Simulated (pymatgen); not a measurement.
# Replacing P by Sb in AgP₂: what the powder lines tell

AgP₂ in the monoclinic space group P2₁/c; a = 6.217 Å, b = 5.059 Å, c = 7.806 Å and β = 113.5°. Kinematic patterns for Co Kα₁ radiation (1.7890 Å), with 5 %, 10 % and 40 % of the P atoms replaced at random by Sb. Each pattern is scaled to its strongest line.

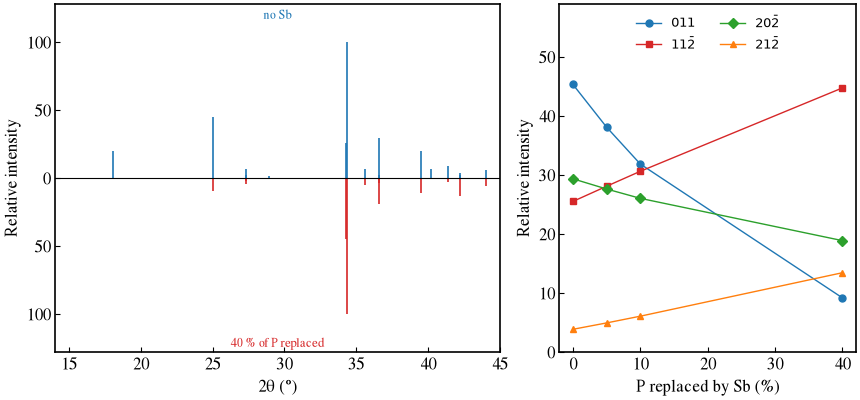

(011) at 25.01° changes most, from 45 % of the strongest line to 9 %. Sb has 51 electrons, P 15, so the site scatters X-rays more strongly, and lines in which it adds to or cancels the other atoms grow or fade. The cell was kept fixed, so the lines stay where they are; in a real solid solution the lattice constants would change too and shift them.

Unless a measurement is named, the values are calculated.

Run times and hardware (pymatgen, X-ray powder pattern, AgP2): 4 runs, 4.1 to 5.1 s each, on 1 thread of AMD EPYC 7R43 (Zen 3), shared host.
